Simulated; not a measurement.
**Predicting a coupling of RbMnF3 from a short series in U**

How does one exchange coupling of RbMnF3 follow the Hubbard U? One row of the series is withheld as a test of the fit.

Calculated with an electronic-structure code; PBEsol with U = 4 eV on Mn d; plane-wave spin-polarised DFT, collinear, PAW, exchange couplings from one run's states; PAW set soft_1.

## 1. Set-up

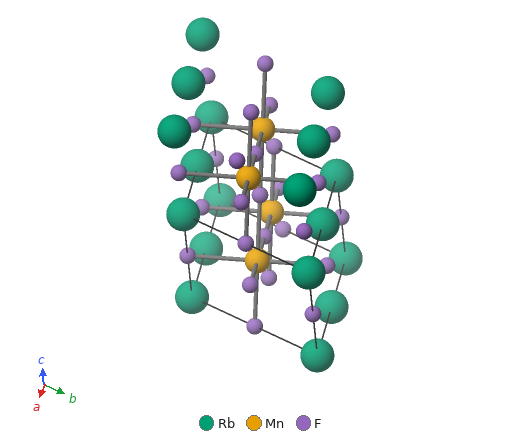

The starting structure, seen slightly off an axis (rubidium teal, manganese orange, fluorine purple). 1×1×2 cells are drawn. Some periodic images of atoms are drawn too.

## 2. The reference run

File input.yaml:

```yaml
crystal:
  lattice:
    - [8.46494428, 0.0, 0.0]
    - [4.23247214, 4.23247214, 0.0]
    - [4.23247214, 0.0, 4.23247214]
  atoms:
    - { symbol: Rb, position: [0.0, 0.0, 0.0] }
    - { symbol: Rb, position: [0.5, 0.0, 0.0] }
    - { symbol: Mn, position: [0.75, 0.5, 0.5], spin: 4.2 }
    - { symbol: Mn, position: [0.25, 0.5, 0.5], spin: -4.2 }
    - { symbol: F, position: [0.0, 0.0, 0.5] }
    - { symbol: F, position: [0.5, 0.0, 0.5] }
    - { symbol: F, position: [0.0, 0.5, 0.0] }
    - { symbol: F, position: [0.5, 0.5, 0.0] }
    - { symbol: F, position: [0.5, 0.5, 0.5] }
    - { symbol: F, position: [0.0, 0.5, 0.5] }
magnetization:
  spin_polarized: true
kpoints:
  mp_grid: { grid: [3, 6, 6] }
  band_path:
    path:
      - [0.0, 0.0, 0.0]
      - [0.0, 0.5, 0.0]
      - [0.25, 0.625, 0.25]
      - [0.75, 0.75, 0.375]
      - [0.0, 0.0, 0.0]
      - [0.5, 0.5, 0.5]
      - [0.5, 0.75, 0.25]
    npoints: 11
hamiltonian:
  xc: pbesol
  hubbard:
    sites: [{ species: Mn, l: d, u_eff: 4.0, starting_ns: occupation_matrices }]
    projectors: ortho-atomic
  pseudopotentials: { kind: paw, paw: { folder: soft_1 }, xc_functional: pbe }
scf:
  occupations: { method: fermi_dirac, width: 0.05 }
  lower_state_search: "off"
output:
  write_bands: true
  eigenstates:
    nscf_kmesh: { grid: [3, 6, 6] }
    top_band: c90
    exchange_couplings: { magnetic: [{ species: Mn }] }
checkpoint:
  read: ground.run
```

On the command line:

```bash
> dft run input.yaml --threads 4 --pin off --max-ram 8192MiB --backend cpu --events-out ev --progress --plain --runs-dir out
```

Numbers of over 12 decimals in the logs are rounded to 6 here.

What it wrote:

```text
[...]
k-point 1 ↑: bands = [... 41 lower, 3.7456, 3.7456, 5.0460, 5.0558, 9.8438, 11.2738, 11.2738, 11.2862, ... 11 higher]
  k-point 2 ↑: bands = [... 41 lower, 3.8859, 3.8859, 4.8768, 5.0474, 10.8170, 11.3045, 11.3117, 11.3117, ... 11 higher]
  k-point 9 ↓: bands = [... 41 lower, 3.8134, 3.8454, 5.0238, 5.1092, 11.2480, 11.3003, 11.3022, 11.3666, ... 11 higher]
Occupation matrices written to <dir>
[key lines of the parts left out:]
SCF converged after 13 iterations
Magnetization: 0.0000 μB (45.0000 up, 45.0000 down)
Free energy (F): -18981.480948 eV
Fermi energy:    7.358327 eV
```

Run time: 46 s. Hardware: 4 threads of Intel Xeon Platinum 8488C (Sapphire Rapids), shared host; peak memory 1.6 GiB.

The state is antiferromagnetic, the couplings are taken by the formula for constrained moments, and E = −Σ J_ij e_i·e_j over ordered pairs of unit vectors. The series follows the Mn–Mn pairs at 4.23 Å that are the strongest in this run. The other runs read the same saved state with another U_eff and converge it again.

## 3. The series

| U (eV) | J (meV) | mean-field temperature (K) | largest moment (μB) | cheapest rotation on the mesh | gap |
| --- | --- | --- | --- | --- | --- |
| 0 | -5.831 | 269 | 4.11 | not negative | open |
| 2 | ? | ? | ? | ? | ? |
| 3 | -2.68 | 122 | 4.19 | not negative | open |
| 4 | -2.066 | 93.6 | 4.21 | not negative | open |
| 5 | -1.577 | 71.1 | 4.23 | not negative | open |
| 6 | -1.184 | 53.1 | 4.24 | not negative | open |

The cheapest rotation is the lowest energy of a small turn of the moments; a negative one marks a state that is not the lowest by its couplings. Wanted: J at U = 2 eV.

## 4. The fit

As a first guess: antiferromagnetic exchange by virtual hops, direct or through an anion, goes as t²/(U + Δ) in its simplest form, with a hopping t and an offset Δ that U does not change. Then 1/|J| is a straight line in U: 1/|J| = a + b U.

| x = U | y = 1/\|J\| | x − x̄ | y − ȳ | fit |
| --- | --- | --- | --- | --- |
| 0 | 0.1715 | -3.6 | -0.330 | 0.1165 |
| 3 | 0.3731 | -0.600 | -0.128 | 0.4373 |
| 4 | 0.4840 | 0.400 | -0.0174 | 0.5442 |
| 5 | 0.6341 | 1.4 | 0.133 | 0.6512 |
| 6 | 0.8446 | 2.4 | 0.343 | 0.7581 |

With x̄ = 3.6 and ȳ = 0.5015, least squares gives b = Σ(x − x̄)(y − ȳ)/Σ(x − x̄)² = 0.1069 and a = ȳ − b x̄ = 0.1165. At x = 2 the line gives y = 0.3304, so J = -3.03 meV.

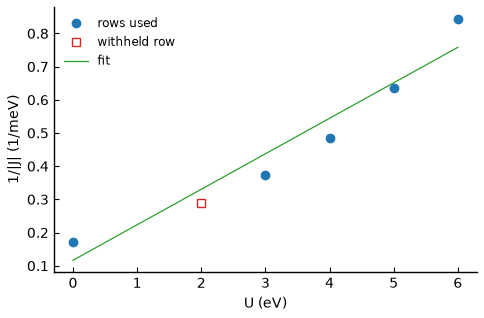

The straight-line fit, with the withheld run beside it.

## 5. Summary of results

| Quantity | Value |
| --- | --- |
| J predicted by the fit | -3.03 meV |
| J of the withheld run | -3.46 meV |
| mean-field temperature of the withheld run | 158 K |
| largest moment of the withheld run | 4.17 μB |
| its cheapest rotation and gap | not negative, open |

What this shows: The fit predicts -3.03 meV, and the withheld run gave -3.46 meV: a miss of 13 %. The line holds the rows used within 48 % of J, so this law does not describe the series. No offset Δ is read from this fit. A straight line in J itself holds these rows as well or better (within 35 %), so the series does not single out the hopping form.

Caveats: Leaving out the upper third of the empty bands moves the rigid couplings by up to 6.5 % in these runs, a measure of how firm the rows are. Temperatures are mean-field values for classical spins, which lie above the model's own transition. Against total energies, these couplings put the other orders at 7.8 meV («antiferro q=(0,1/2,1/2) +−», self-consistent 7.4), 16 meV («antiferro q=(0,0,1/2) +−», self-consistent 16) and 25 meV («ferro +», self-consistent 25) a magnetic atom above «antiferro q=(1/2,1/2,1/2) +−» (free energies at a smearing of 0.05 eV; pairs out to 10.4 Å, the last 1 Å of which moves the sums by up to 0.0025 meV; q in fractions of the reciprocal vectors of the smallest cell). The cell is a computed entry of a database, at its computed volume; whether it is the phase that this substance takes at low temperature was not checked, so the results belong to this structure alone. The program's own search for lower states was off in the run that this rests on.

[Logs and program files are shortened in this print: banners, set-up blocks, solver, clock and traceback lines can be left out without a mark of their own.]

[Logs are printed without paths, hosts, clocks, repeated set-up lines and the standing remarks that a program may print on its own settings, such as how far it seeks lower states.]

[Hosts, paths, dates, database ids (printed as entryN), source tags and the programs' standing remarks are cut or masked in the printed files.]

[Where a cell is said to come from a database of computed structures, the database is the Materials Project.]
